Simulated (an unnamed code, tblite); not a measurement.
# The cluster Zn₁₂H₃₂O₁₂: which spin state is lowest

Is the singlet the ground state of the cluster Zn₁₂H₃₂O₁₂? Other spin states are computed and compared level by level.

Program: unnamed code, Gaussian basis. Level of theory: as each input shows. These are calculated values, not measurements.

Plan: triplet, at the geometry of the singlet (GFN1-xTB, GFN2-xTB, PBE0-D4/def2-SVP, PBE-D4/def2-SVP); the singlet's energies come from earlier runs.

1 further run of the same task is left out (set aside as unsound or not needed).

**1. The relaxed structure**

The geometry is that of the singlet, from an earlier relaxation (PBE-D4/def2-SVP).

56 atoms, charge 0, spin multiplicity 1.

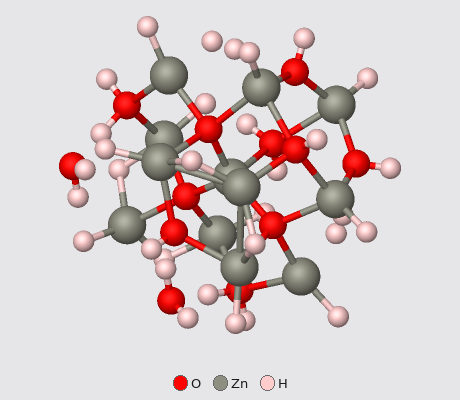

The structure; oxygen red, zinc grey, hydrogen pink.

**2. Triplet at the fixed geometry, GFN1-xTB**

Tight binding, by tblite at 300 K electronic temperature and without a spin-polarisation term:

```python
tblite.interface.Calculator('GFN1-xTB', numbers, positions, charge=0, uhf=2).singlepoint()
```

Energy -2259.8991 eV.

**3. Triplet at the fixed geometry, GFN2-xTB**

Tight binding, by tblite at 300 K electronic temperature and without a spin-polarisation term:

```python
tblite.interface.Calculator('GFN2-xTB', numbers, positions, charge=0, uhf=2).singlepoint()
```

Energy -1960.8928 eV.

**4. Triplet at the fixed geometry, PBE0-D4/def2-SVP**

The input, in.yaml:

```yaml
crystal:
  periodic: [false, false, false]
  atoms:
    - {symbol: O, position_ang: [-3.505883, 1.272153, -0.208588]}
    - {symbol: O, position_ang: [-1.212623, -3.027017, 1.135417]}
    - {symbol: O, position_ang: [0.720217, -3.603925, -0.279141]}
    - {symbol: O, position_ang: [-1.542312, 1.530740, -2.804079]}
    - {symbol: O, position_ang: [1.202881, -1.554938, -1.935954]}
    - {symbol: O, position_ang: [-1.537150, -0.852103, -0.994825]}
    - {symbol: O, position_ang: [-1.254130, 1.144549, 1.700268]}
    - {symbol: O, position_ang: [0.817973, -0.798217, 1.411558]}
    - {symbol: O, position_ang: [0.820762, 1.399563, -0.995731]}
    - {symbol: O, position_ang: [-1.255085, 3.421276, -0.193652]}
    - {symbol: O, position_ang: [4.204626, -0.552134, 0.317642]}
    - {symbol: O, position_ang: [3.021915, 1.353562, 1.280060]}
    - {symbol: Zn, position_ang: [-2.701359, -2.162038, -0.185921]}
    - {symbol: Zn, position_ang: [-3.016910, 0.321972, -1.860988]}
    - {symbol: Zn, position_ang: [-2.693884, 2.663211, 0.962274]}
    - {symbol: Zn, position_ang: [-0.768035, -2.079597, -2.395281]}
    - {symbol: Zn, position_ang: [-0.387180, -1.777145, 2.692911]}
    - {symbol: Zn, position_ang: [2.178940, -2.036920, 2.372931]}
    - {symbol: Zn, position_ang: [-0.229801, 0.233075, -3.501348]}
    - {symbol: Zn, position_ang: [-0.293562, 2.939650, -1.848763]}
    - {symbol: Zn, position_ang: [2.036593, 0.315423, -2.162604]}
    - {symbol: Zn, position_ang: [-0.201204, 0.111578, 0.074215]}
    - {symbol: Zn, position_ang: [1.666384, 0.505799, 2.710444]}
    - {symbol: Zn, position_ang: [2.184491, 2.572570, -0.271620]}
    - {symbol: H, position_ang: [-4.475645, 1.345443, -0.149015]}
    - {symbol: H, position_ang: [-3.572482, -0.350292, 1.159554]}
    - {symbol: H, position_ang: [-1.569364, -3.866776, 1.488545]}
    - {symbol: H, position_ang: [-0.320565, -3.289158, 0.538811]}
    - {symbol: H, position_ang: [1.098251, -2.735105, -0.621946]}
    - {symbol: H, position_ang: [0.219811, -3.906338, -1.085145]}
    - {symbol: H, position_ang: [-2.003697, 2.002734, -3.525732]}
    - {symbol: H, position_ang: [1.768343, -2.096432, -2.524235]}
    - {symbol: H, position_ang: [-1.580285, 0.381612, 2.270001]}
    - {symbol: H, position_ang: [-0.469246, 1.466659, 2.271830]}
    - {symbol: H, position_ang: [-1.302818, 4.392828, -0.128688]}
    - {symbol: H, position_ang: [0.436576, 3.572088, 1.057727]}
    - {symbol: H, position_ang: [3.835969, -1.410135, 0.709921]}
    - {symbol: H, position_ang: [3.928975, -0.488119, -0.640044]}
    - {symbol: H, position_ang: [3.588741, 0.459022, 0.853329]}
    - {symbol: H, position_ang: [3.701087, 1.912758, 1.708656]}
    - {symbol: H, position_ang: [-3.967549, -3.042054, -0.207134]}
    - {symbol: H, position_ang: [-3.546532, -0.942217, 1.668974]}
    - {symbol: H, position_ang: [-3.990756, -0.293237, -2.928622]}
    - {symbol: H, position_ang: [-3.471176, 3.475520, 2.050585]}
    - {symbol: H, position_ang: [-1.019689, -3.649802, -2.308363]}
    - {symbol: H, position_ang: [0.875578, -2.827167, 3.243411]}
    - {symbol: H, position_ang: [-1.603718, -0.971404, 3.323043]}
    - {symbol: H, position_ang: [3.344461, -2.662210, 1.484337]}
    - {symbol: H, position_ang: [-0.922122, -1.207118, -3.915036]}
    - {symbol: H, position_ang: [1.314502, 0.682287, -3.782675]}
    - {symbol: H, position_ang: [0.342193, 3.925396, -2.892032]}
    - {symbol: H, position_ang: [3.615447, 0.327891, -2.020797]}
    - {symbol: H, position_ang: [0.721307, 1.698496, 3.194187]}
    - {symbol: H, position_ang: [2.658296, -0.657476, 3.441310]}
    - {symbol: H, position_ang: [1.065517, 3.605082, 1.519913]}
    - {symbol: H, position_ang: [3.092223, 3.804338, -0.500296]}
basis:
  gaussian: {orbitals: def2-SVP, fitting: {mean_field: def2-universal-jkfit}}
magnetization: {spin_polarized: true, initial_magnetization: 2}
hamiltonian: {xc: pbe0, dispersion: d4}
scf: {omitted_lower_state_checks: [starts]}
output: {orbitals: {seedname: orbitals}}
```

On the command line:

```sh
$ dft run in.yaml --threads 4 --pin off --events-out ev --progress --plain --max-ram 41984MiB --backend cuda --devices 0, --max-vram 37GiB
```

The program printed:

```text
Functional definition: PBE0
  name "PBE0"
  cite "Adamo & Barone, J. Chem. Phys. 110, 6158 (1999) doi:10.1063/1.478522"
  cite "Perdew, Burke & Ernzerhof, Phys. Rev. Lett. 77, 3865 (1996) doi:10.1103/PhysRevLett.77.3865"
  parent pbe
  parameter a = 0.25
  parameter kappa = 0.804
  parameter beta = 0.06672455060314922
  exchange = (1 - a)*pbe_x(kappa = kappa, mu = beta*pi^2/3) + a*exact_x
  correlation = pbe_c(beta = beta)
these checks for a lower state are left out or cut short: starts
4668 factors; integrals over basis functions are off by at most 3.0e-1 eV
mean field evaluation 1: about -605868.5449 eV, gradient 1.3e2 eV
mean field evaluation 2: about -605627.8717 eV, gradient 2.7e2 eV
mean field evaluation 4: about -605914.7823 eV, gradient 3.4e1 eV
mean field evaluation 8: about -605920.1996 eV, gradient 6.1e0 eV
mean field evaluation 16: about -605920.5073 eV, gradient 5.8e-1 eV
mean field evaluation 32: about -605920.5219 eV, gradient 8.1e-3 eV
mean field -605920.52186448 eV, -22267.1684708388 hartree, gradient 6.6e-6 eV, S^2 2.008655; 0 other end points of the search recorded, 0 dependent functions left out
reference -605920.52196108 eV, -22267.1684743887 hartree; 245, 243 occupied and 455, 457 virtual orbitals, 4668 factors
Total energy: -605923.31541989 eV, -22267.2711321066 hartree
Checks for a lower state left out: starts
```

It took 34 s on 1 × H100 (card shared with other runs) with 4 threads of AMD EPYC 7R13, shared host; peak host memory 1.5 GiB.

Report: HOMO -2.24 eV, LUMO -6.57 eV (over both spins; with the spin held, an empty level of the minority spin lies below the top filled one); ⟨S²⟩ 2.009 (pure: 2.00).

**5. Triplet at the fixed geometry, PBE-D4/def2-SVP**

start.molden holds the orbitals of an earlier run on this state, given as this run's starting guess.

Edit in.yaml of step 4 so:

```diff
@@ -60,5 +60,5 @@
 basis:
-  gaussian: {orbitals: def2-SVP, fitting: {mean_field: def2-universal-jkfit}}
+  gaussian: {orbitals: def2-SVP, fitting: {mean_field: def2-universal-jkfit}, initial_orbitals: start.molden}
 magnetization: {spin_polarized: true, initial_magnetization: 2}
-hamiltonian: {xc: pbe0, dispersion: d4}
+hamiltonian: {xc: pbe, dispersion: d4}
 scf: {omitted_lower_state_checks: [starts]}
```

Launched as before.

The program printed:

```text
Functional definition: PBE
  name "PBE"
  cite "Perdew, Burke & Ernzerhof, Phys. Rev. Lett. 77, 3865 (1996) doi:10.1103/PhysRevLett.77.3865"
  parent pbe
  parameter kappa = 0.804
  parameter beta = 0.06672455060314922
  exchange = pbe_x(kappa = kappa, mu = beta*pi^2/3)
  correlation = pbe_c(beta = beta)
these checks for a lower state are left out or cut short: starts
4668 factors; integrals over basis functions are off by at most 3.0e-1 eV
mean field evaluation 1: about -605910.8660 eV, gradient 1.3e1 eV
mean field evaluation 2: about -605911.8106 eV, gradient 9.9e-1 eV
mean field evaluation 4: about -605911.8610 eV, gradient 4.6e-1 eV
mean field evaluation 8: about -605911.8640 eV, gradient 9.1e-2 eV
mean field evaluation 16: about -605911.8642 eV, gradient 7.1e-5 eV
mean field -605911.86416121 eV, -22266.8503061122 hartree, gradient 2.8e-6 eV, S^2 2.002615; 0 other end points of the search recorded, 0 dependent functions left out
reference -605911.86429169 eV, -22266.8503109072 hartree; 245, 243 occupied and 455, 457 virtual orbitals, 4668 factors
Total energy: -605914.98158427 eV, -22266.9648692964 hartree
Checks for a lower state left out: starts
```

It took 11 s on 1 × H100 (card shared with other runs) with 4 threads of AMD EPYC 7R13, shared host; peak host memory 1.5 GiB.

HOMO -1.93 eV, LUMO -6.10 eV (over both spins; with the spin held, an empty level of the minority spin lies below the top filled one); ⟨S²⟩ 2.003 (pure: 2.00).

**6. Triplet less singlet, vertical**

The singlet's energies are those of its earlier runs, whose logs aren't repeated here.

```
           level  triplet less singlet, vertical (eV)    time
        GFN1-xTB                               +4.289       -
        GFN2-xTB                               +4.330       -
 PBE-D4/def2-SVP                               +4.000    15 s
PBE0-D4/def2-SVP                               +5.141    43 s
```

Times add the two runs. Tight binding without a spin term can't rank spin states.

**7. Results**

```
                                               quantity                                   value
triplet less singlet, vertical, functionals in def2-SVP  +4.000 (PBE-D4) to +5.141 eV (PBE0-D4)
```

**Reading.** All functionals put the triplet above the singlet, over a spread of 1.140 eV. The checks for a lower triplet were left out, so another state of that spin may lie lower. These are electronic energies, without zero-point motion, entropy or surroundings.
